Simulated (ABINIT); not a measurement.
# A GW run on AgBr (Bromargyrite) in ABINIT, with inputs changed

A base run on AgBr (Bromargyrite), then changed inputs.

Main program and level: ABINIT 10.8.3; PBE and many-body steps on it, plane waves.

### 1. Set-up

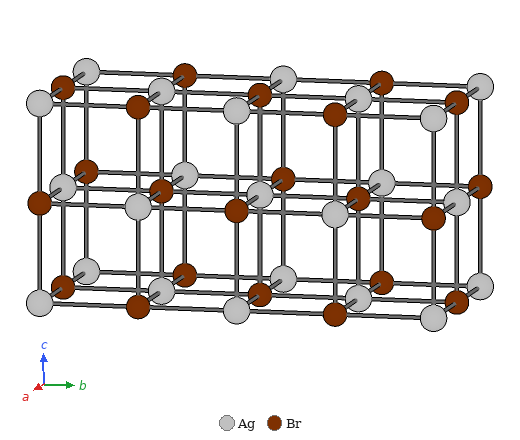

Start, viewed slightly off an axis; silver light grey, bromine brown. 1×2×1 cells are drawn. This picture shows the conventional cell, with its axes. Some periodic images of atoms are drawn too.

The cell and positions come from the Crystallography Open Database and are kept as given unless a step says otherwise.

### 2. Screening, 6×6×6 mesh, 139 bands, screening to 176.9 eV

This step: ABINIT 10.8.3; RPA screening on PBE, plane waves, norm-conserving pseudopotentials.

The RPA dielectric matrix is built and inverted for each q.

Input file run.abi:

```
acell 3*1.0 Angstrom
rprim 
  0.000000000000 2.887250000000 2.887250000000
  2.887250000000 0.000000000000 2.887250000000
  2.887250000000 2.887250000000 0.000000000000
ntypat 2
znucl 47 35
natom 2
typat 1 2
xred 
  0.000000000000 0.000000000000 0.000000000000
  0.500000000000 0.500000000000 0.500000000000
pp_dirpath "pseudos"
pseudos "Ag.upf, Br.upf"
ecut 37
ngkpt 6 6 6
nshiftk 1
shiftk 0 0 0
kptopt 1
chksymbreak 0
istwfk *1
occopt 1
irdwfk 1
optdriver 3
nband 139
ecuteps 6.5
inclvkb 2
awtr 1
symchi 1
indata_prefix "in"
outdata_prefix "out"
tmpdata_prefix "tmp"
```

On the command line:

```sh
OMP_NUM_THREADS=1 mpirun -n 8 abinit run.abi > log
```

What it wrote:

```text
.Version 10.8.3 of ABINIT. v10.8.2 released Aug 2026.

 Symmetries : space group Fm -3 m (#225); Bravais cF (face-center cubic)
[... echo of the input left out ...]
== DATASET  1 ==================================================================
-   mpi_nproc: 8, omp_nthreads: 1 (-1 if OMP is not activated)

--- !DatasetInfo
iteration_state: {dtset: 1, }
dimensions: {natom: 2, nkpt: 16, mband: 139, nsppol: 1, nspinor: 1, nspden: 1, mpw: 3515, }
cutoff_energies: {ecut:  37.0, pawecutdg:  -1.0, }
electrons: {nelect:   2.60000000E+01, charge:   0.00000000E+00, occopt:   1.00000000E+00, tsmear:   1.00000000E-02, }

 SCREENING: Calculation of the susceptibility and dielectric matrices

 Based on a program developped by R.W. Godby, V. Olevano, G. Onida, and L. Reining.
 Incorporated in ABINIT by V. Olevano, G.-M. Rignanese, and M. Torrent.
.Using double precision arithmetic ; gwpc =  8

[... cell and pseudopotentials left out ...]
--------------------------------------------------------------------------------

 ==== K-mesh for the wavefunctions ====
 Number of points in the irreducible wedge :    16
[... list of points left out ...]
 Together with 48 symmetry operations and time-reversal symmetry
 yields   216 points in the full Brillouin Zone.

 ==== Q-mesh for the screening function ====
 Number of points in the irreducible wedge :    16
[... list of points left out ...]
 Together with 48 symmetry operations and time-reversal symmetry
 yields   216 points in the full Brillouin Zone.

 setmesh: FFT mesh size selected  =    30x   30x   30
          total number of points  =        27000

 vcoul_init : cutoff-mode = AUXILIARY_FUNCTION
 q-points for optical limit:   1
     1)      0.000010    0.000020    0.000030

- screening: taking advantage of time-reversal symmetry
- Maximum band index for partially occupied states nbvw = 13
- Remaining bands to be divided among processors   nbcw = 126
- Number of bands treated by each node ~15

 Number of electrons calculated from density =   26.0000; Expected =   26.0000
 average of density, n =  0.080038
 r_s =    1.4395
 omega_plasma =   27.2899 [eV]

 calculating chi0 at frequencies [eV] :
  1    0.000000E+00    0.000000E+00
  2    0.000000E+00    2.728993E+01

--------------------------------------------------------------------------------
  q-point number  1        q = ( 0.000000, 0.000000, 0.000000) [r.l.u.]
--------------------------------------------------------------------------------
[... chi0 elements left out ...]
 For q-point:  0.000010 0.000020 0.000030
  dielectric constant =   5.9615
  dielectric constant without local fields =   6.4946

  Average fulfillment of the sum rule on Im[epsilon] for q-point    1 :     75.10  [%]
[... wings left out ...]
  q-point number  2        q = ( 0.166667, 0.000000, 0.000000) [r.l.u.]
--------------------------------------------------------------------------------
[... chi0 elements left out ...]
  Average fulfillment of the sum rule on Im[epsilon] for q-point    2 :     89.02  [%]

 [... 14 further q-points ...]
```

Run time: 2 min. Hardware: 8 MPI ranks of Arm Neoverse V2, shared host; peak memory 2.7 GiB; 16 min of CPU time.

This step gave:

```yaml
eps_infinity_with_local_fields_on_this_mesh_along_the_program_s_q_direction: 5.962
the_same_without_local_fields: 6.495
plasma_frequency: 27.29 eV
plane_waves_in_the_screening_matrix: 259
```

Local fields lower ε∞ by 8 %.

### 3. Base

The self-energy is evaluated for the states that the input lists, and the levels follow from it, in one-shot runs by the linearised quasiparticle equation.

This step: G0W0 on PBE, plane waves, norm-conserving pseudopotentials.

run.abi, as its differences from that of step 2:

```diff
@@ -23,8 +23,17 @@
 irdwfk 1
-optdriver 3
+optdriver 4
 nband 139
+gwcalctyp 0
+ecutsigx 37
+symsigma 1
+nkptgw 2
+kptgw 
+  0.5000000000 0.0000000000 0.0000000000
+  0.0000000000 0.0000000000 0.0000000000
+bdgw 
+  12 15
+  11 17
 ecuteps 6.5
-inclvkb 2
-awtr 1
-symchi 1
+irdscr 1
+ppmodel 1
 indata_prefix "in"
```

What it wrote:

```text
.Version 10.8.3 of ABINIT. v10.8.2 released Aug 2026.

 Symmetries : space group Fm -3 m (#225); Bravais cF (face-center cubic)
[... echo of the input left out ...]
== DATASET  1 ==================================================================
-   mpi_nproc: 8, omp_nthreads: 1 (-1 if OMP is not activated)

--- !DatasetInfo
iteration_state: {dtset: 1, }
dimensions: {natom: 2, nkpt: 16, mband: 139, nsppol: 1, nspinor: 1, nspden: 1, mpw: 3515, }
cutoff_energies: {ecut:  37.0, pawecutdg:  -1.0, }
electrons: {nelect:   2.60000000E+01, charge:   0.00000000E+00, occopt:   1.00000000E+00, tsmear:   1.00000000E-02, }

 SIGMA: Calculation of the GW corrections

 Based on a program developped by R.W. Godby, V. Olevano, G. Onida, and L. Reining.
 Incorporated in ABINIT by V. Olevano, G.-M. Rignanese, and M. Torrent.
.Using double precision arithmetic ; gwpc =  8

[... cell and pseudopotentials left out ...]
--------------------------------------------------------------------------------

 ==== K-mesh for the wavefunctions ====
 Number of points in the irreducible wedge :    16
[... list of points left out ...]
 Together with 48 symmetry operations and time-reversal symmetry
 yields   216 points in the full Brillouin Zone.

 ==== Q-mesh for screening function ====
 Number of points in the irreducible wedge :    16
[... list of points left out ...]
 Together with 48 symmetry operations and time-reversal symmetry
 yields   216 points in the full Brillouin Zone.

 vcoul_init : cutoff-mode = AUXILIARY_FUNCTION
 q-points for optical limit:   1
     1)      0.000010    0.000020    0.000030
 setmesh: FFT mesh size selected  =    45x   45x   45
          total number of points  =        91125

 Number of electrons calculated from density =   26.0000; Expected =   26.0000
 average of density, n =  0.080038
 r_s =    1.4395
 omega_plasma =   27.2899 [eV]

 === KS Band Gaps ===
  >>>> For spin  1
   Minimum direct gap =   2.5442 [eV], located at k-point      :   0.0000  0.0000  0.0000
   Fundamental gap    =   0.6764 [eV], Top of valence bands at :   0.5000  0.0000  0.0000
                                       Bottom of conduction at :   0.0000  0.0000  0.0000
 SIGMA fundamental parameters:
 PLASMON POLE MODEL  1
 number of plane-waves for SigmaX                 3479
 number of plane-waves for SigmaC and W            259
 number of plane-waves for wavefunctions          3479
 number of bands                                   139
 number of independent spin polarizations            1
 number of spinorial components                      1
 number of k-points in IBZ                          16
 number of q-points in IBZ                          16
 number of symmetry operations                      48
 number of k-points in BZ                          216
 number of q-points in BZ                          216
 number of frequencies for dSigma/dE                 9
 frequency step for dSigma/dE [eV]                0.25
 number of omega for Sigma on real axis              0
 max omega for Sigma on real axis  [eV]           0.00
 zcut for avoiding poles [eV]                     0.10

 EPSILON^-1 parameters (SCR file):
 dimension of the eps^-1 matrix on file            259
 dimension of the eps^-1 matrix used               259
 number of plane-waves for wavefunctions          3479
 number of bands                                   139
 number of q-points in IBZ                          16
 number of frequencies                               2
 number of real frequencies                          1
 number of imag frequencies                          1

 matrix elements of self-energy operator (all in [eV])

 Perturbative Calculation

--- !SelfEnergy_ee
iteration_state: {dtset: 1, }
kpoint     : [   0.500,    0.000,    0.000, ]
spin       : 1
KS_gap     :    3.789
QP_gap     :    4.620
Delta_QP_KS:    0.830
data: !SigmaeeData |
     Band     E0 <VxcDFT>   SigX SigC(E0)      Z dSigC/dE  Sig(E)    E-E0       E
       12   4.662 -19.753 -24.007   3.307   0.797  -0.255 -20.507  -0.755   3.907
       13   4.662 -19.753 -24.007   3.307   0.797  -0.255 -20.507  -0.755   3.907
       14   8.451  -8.739  -4.786  -3.862   0.833  -0.201  -8.663   0.075   8.527
       15  11.151 -13.265  -7.277  -5.105   0.796  -0.256 -12.562   0.703  11.854

--- !SelfEnergy_ee
iteration_state: {dtset: 1, }
kpoint     : [   0.000,    0.000,    0.000, ]
spin       : 1
KS_gap     :    2.544
QP_gap     :    3.714
Delta_QP_KS:    1.170
data: !SigmaeeData |
     Band     E0 <VxcDFT>   SigX SigC(E0)      Z dSigC/dE  Sig(E)    E-E0       E
       11   2.794 -13.184 -16.650   2.268   0.796  -0.256 -14.138  -0.954   1.840
       12   2.794 -13.184 -16.650   2.268   0.796  -0.256 -14.138  -0.954   1.840
       13   2.794 -13.184 -16.650   2.268   0.796  -0.256 -14.138  -0.954   1.840
       14   5.338 -10.527  -6.644  -3.621   0.827  -0.210 -10.310   0.216   5.555
       15  14.594 -11.302  -6.464  -4.345   0.819  -0.222 -10.899   0.403  14.997
       16  14.594 -11.302  -6.464  -4.345   0.819  -0.222 -10.899   0.403  14.997
       17  14.594 -11.302  -6.464  -4.345   0.819  -0.222 -10.899   0.403  14.997

== END DATASET(S) ==============================================================
================================================================================

 -outvars: echo values of variables after computation  --------
           etotal      0.0000000000E+00
            nband         139
             nkpt          16
          spgroup         225
 [... the other variables as echoed above ...]

 Calculation completed.
```

The job ended after 15 s (8 MPI ranks; peak memory 2.6 GiB; 1.9 min of CPU time).

This step gave:

- G0W0 gap on the points computed: 1.648 eV
- starting gap on the mesh: 0.6764 eV
- k of the valence top: 0.5, 0, 0
- k of the conduction bottom: 0, 0, 0
- Z at the valence top: 0.797
- Z at the conduction bottom: 0.827
- least direct G0W0 gap on the computed points: 3.715 eV

The gap on the mesh goes from 0.68 eV to 1.65 eV, a correction of +0.97 eV.

### 4. Exchange cutoff

run.abi, as its differences from that of step 3:

```diff
@@ -26,3 +26,3 @@
 gwcalctyp 0
-ecutsigx 37
+ecutsigx 74
 symsigma 1
```

What it wrote:

```text
.Version 10.8.3 of ABINIT. v10.8.2 released Aug 2026.

 Symmetries : space group Fm -3 m (#225); Bravais cF (face-center cubic)
[... echo of the input left out ...]
== DATASET  1 ==================================================================
-   mpi_nproc: 8, omp_nthreads: 1 (-1 if OMP is not activated)

--- !DatasetInfo
iteration_state: {dtset: 1, }
dimensions: {natom: 2, nkpt: 16, mband: 139, nsppol: 1, nspinor: 1, nspden: 1, mpw: 3515, }
cutoff_energies: {ecut:  37.0, pawecutdg:  -1.0, }
electrons: {nelect:   2.60000000E+01, charge:   0.00000000E+00, occopt:   1.00000000E+00, tsmear:   1.00000000E-02, }

 SIGMA: Calculation of the GW corrections

 Based on a program developped by R.W. Godby, V. Olevano, G. Onida, and L. Reining.
 Incorporated in ABINIT by V. Olevano, G.-M. Rignanese, and M. Torrent.
.Using double precision arithmetic ; gwpc =  8

[... cell and pseudopotentials left out ...]
--------------------------------------------------------------------------------

 ==== K-mesh for the wavefunctions ====
 Number of points in the irreducible wedge :    16
[... list of points left out ...]
 Together with 48 symmetry operations and time-reversal symmetry
 yields   216 points in the full Brillouin Zone.

 ==== Q-mesh for screening function ====
 Number of points in the irreducible wedge :    16
[... list of points left out ...]
 Together with 48 symmetry operations and time-reversal symmetry
 yields   216 points in the full Brillouin Zone.

 vcoul_init : cutoff-mode = AUXILIARY_FUNCTION
 q-points for optical limit:   1
     1)      0.000010    0.000020    0.000030
 setmesh: FFT mesh size selected  =    54x   54x   54
          total number of points  =       157464

 Number of electrons calculated from density =   26.0000; Expected =   26.0000
[...]
number of omega for Sigma on real axis              0
 max omega for Sigma on real axis  [eV]           0.00
 zcut for avoiding poles [eV]                     0.10

 EPSILON^-1 parameters (SCR file):
 dimension of the eps^-1 matrix on file            259
 dimension of the eps^-1 matrix used               259
 number of plane-waves for wavefunctions          3479
 number of bands                                   139
 number of q-points in IBZ                          16
 number of frequencies                               2
 number of real frequencies                          1
 number of imag frequencies                          1

 matrix elements of self-energy operator (all in [eV])

 Perturbative Calculation

--- !SelfEnergy_ee
iteration_state: {dtset: 1, }
kpoint     : [   0.500,    0.000,    0.000, ]
spin       : 1
KS_gap     :    3.789
QP_gap     :    4.624
Delta_QP_KS:    0.835
data: !SigmaeeData |
     Band     E0 <VxcDFT>   SigX SigC(E0)      Z dSigC/dE  Sig(E)    E-E0       E
       12   4.662 -19.753 -24.014   3.307   0.797  -0.255 -20.513  -0.760   3.902
       13   4.662 -19.753 -24.014   3.307   0.797  -0.255 -20.513  -0.760   3.902
       14   8.451  -8.739  -4.786  -3.862   0.833  -0.201  -8.664   0.075   8.526
[...]
--- !SelfEnergy_ee
iteration_state: {dtset: 1, }
kpoint     : [   0.000,    0.000,    0.000, ]
spin       : 1
KS_gap     :    2.544
QP_gap     :    3.714
Delta_QP_KS:    1.170
data: !SigmaeeData |
     Band     E0 <VxcDFT>   SigX SigC(E0)      Z dSigC/dE  Sig(E)    E-E0       E
[...]
16  14.594 -11.302  -6.467  -4.345   0.819  -0.222 -10.901   0.401  14.995
       17  14.594 -11.302  -6.467  -4.345   0.819  -0.222 -10.901   0.401  14.995

== END DATASET(S) ==============================================================
================================================================================

 -outvars: echo values of variables after computation  --------
           etotal      0.0000000000E+00
            nband         139
             nkpt          16
          spgroup         225
 [... the other variables as echoed above ...]

 Calculation completed.
```

The job ended after 15 s (8 MPI ranks; peak memory 3.1 GiB; 2 min of CPU time).

This step gave:

* G0W0 gap on the points computed: 1.652 eV
* starting gap on the mesh: 0.6764 eV
* k of the valence top: 0.5, 0, 0
* k of the conduction bottom: 0, 0, 0
* Z at the valence top: 0.797
* Z at the conduction bottom: 0.827
* least direct G0W0 gap on the computed points: 3.714 eV

### 5. Contour deformation on a plasmon-pole file

run.abi, as its differences from that of step 4:

```diff
@@ -25,4 +25,4 @@
 nband 139
-gwcalctyp 0
-ecutsigx 74
+gwcalctyp 2
+ecutsigx 37
 symsigma 1
@@ -37,3 +37,2 @@
 irdscr 1
-ppmodel 1
 indata_prefix "in"
```

What it wrote:

```text
.Version 10.8.3 of ABINIT. v10.8.2 released Aug 2026.

 Symmetries : space group Fm -3 m (#225); Bravais cF (face-center cubic)
================================================================================
 Values of the parameters that define the memory need of the present run
     intxc =       0    ionmov =       0      iscf =       7    lmnmax =       6
     lnmax =       6     mgfft =      45  mpssoang =       3    mqgrid =    3001
     natom =       2  nloc_mem =       1    nspden =       1   nspinor =       1
    nsppol =       1      nsym =      48    n1xccc =    2501    ntypat =       2
    occopt =       1   xclevel =       2
-    mband =         139        mffmem =           1         mkmem =           2
       mpw =        3515          nfft =       91125          nkpt =          16
================================================================================
  Rough estimation (10% accuracy) of disk space for files :
================================================================================

--------------------------------------------------------------------------------
------------- Echo of variables that govern the present computation ------------
--------------------------------------------------------------------------------
 -outvars: echo values of preprocessed input variables --------
            acell      1.8897261259E+00  1.8897261259E+00  1.8897261259E+00 Bohr

             bdgw          12      15      11      17
      chksymbreak           0
             ecut      3.70000000E+01 Hartree
          ecuteps      6.50000000E+00 Hartree
         ecutsigx      3.70000000E+01 Hartree
          ecutwfn      3.70000000E+01 Hartree
-          fftalg         312
        gwcalctyp           2
           irdscr           1
[...]
1)     0.00000000E+00  0.00000000E+00  0.00000000E+00       0.00463
     2)     1.66666667E-01  0.00000000E+00  0.00000000E+00       0.03704
     3)     3.33333333E-01  0.00000000E+00  0.00000000E+00       0.03704
[...]
Together with 48 symmetry operations and time-reversal symmetry
 yields   216 points in the full Brillouin Zone.

 ==== Q-mesh for screening function ====
 Number of points in the irreducible wedge :    16
 Reduced coordinates and weights :

[...]
15)    -3.33333333E-01  3.33333333E-01  1.66666667E-01       0.11111
    16)    -3.33333333E-01  5.00000000E-01  1.66666667E-01       0.05556

 Together with 48 symmetry operations and time-reversal symmetry
 yields   216 points in the full Brillouin Zone.

 vcoul_init : cutoff-mode = AUXILIARY_FUNCTION
 q-points for optical limit:   1
     1)      0.000010    0.000020    0.000030
 setmesh: FFT mesh size selected  =    45x   45x   45
          total number of points  =        91125

 Number of electrons calculated from density =   26.0000; Expected =   26.0000
 average of density, n =  0.080038
 r_s =    1.4395
 omega_plasma =   27.2899 [eV]

 === KS Band Gaps ===
  >>>> For spin  1
   Minimum direct gap =   2.5442 [eV], located at k-point      :   0.0000  0.0000  0.0000
   Fundamental gap    =   0.6764 [eV], Top of valence bands at :   0.5000  0.0000  0.0000
                                       Bottom of conduction at :   0.0000  0.0000  0.0000
 SIGMA fundamental parameters:
 CONTOUR DEFORMATION
 number of plane-waves for SigmaX                 3479
 number of plane-waves for SigmaC and W            259
 number of plane-waves for wavefunctions          3479
 number of bands                                   139

--- from the log ---
-----------------------------------
--------------------------------------------------------------------------

prterun has exited due to process rank 3 with PID 0 on node <host> calling
"abort". This may have caused other processes in the application to be
terminated by signals sent by prterun (as reported here).
--------------------------------------------------------------------------
```

The job ended after 3.9 s (8 MPI ranks; peak memory 1.3 GiB).

The run stopped with an error after 3.9 s.

The fault put into this input: contour deformation on a plasmon-pole file.

### 6. Side by side

Times are wall times on 8 MPI ranks of Arm Neoverse V2, shared host, good to a factor of about two. A run's time includes the screening step that it read.

| run | mesh | bands | screening cutoff (eV) | DFT gap (eV) | gap on the mesh (eV) | direct (eV) | ε∞ used | time |
| --- | --- | --- | --- | --- | --- | --- | --- | --- |
| base | 6×6×6 | 139 | 176.9 | 0.676 | 1.648 | 3.715 | 5.96 | 2.3 min |
| exchange cutoff | 6×6×6 | 139 | 176.9 | 0.676 | 1.652 | 3.714 | 5.96 | 2.3 min |

### 7. Results

```yaml
base: 1.648 eV
exchange_cutoff: 1.652 eV
known_limits: not at the basis limit; d shell near the gap, gap tends to lie low; no spin-orbit coupling
```

Exchange cutoff: +0.004 eV against base (keys changed: ecutsigx). Bands and cutoff are finite, so the gap is not at the basis limit. The miss can reach some tenths of an eV and take either sign; the mesh is an error of its own. In the G0W0 runs levels were corrected at 2 k points alone, so a gap called «on the mesh» is the least over those, and an edge elsewhere would be missed. A d shell, filled or nearly so, lies near the gap. One-shot GW converges very slowly in bands there, not always from below, and on a semilocal start the gap tends to come out low; starts rich in exact exchange can overshoot instead. The many-body steps are scalar-relativistic: spin-orbit coupling is not in them.

[Paths, hosts, dates, memory and timing lines, banners, echoed tables and standing remarks are left out of the program output.]

[Logs are printed without paths, hosts, clocks, repeated set-up lines and the standing remarks that a program may print on its own settings, such as how far it seeks lower states.]

[Runs of the session that timed out or met a known fault of the program may be left out.]

[Hosts, paths, dates, database ids (printed as entryN), source tags and the programs' standing remarks are cut or masked in the printed files.]

[G0W0 gaps are taken among the corrected bands and points alone; a level outside them can change the order at an edge.]

[Where the unnamed code stands beside ABINIT at settings called matched, ABINIT's density can come from a denser mesh and the files from another edition; pairs whose starting gaps differed by over 0.03 eV were left out, so agreement reads better than it is.]
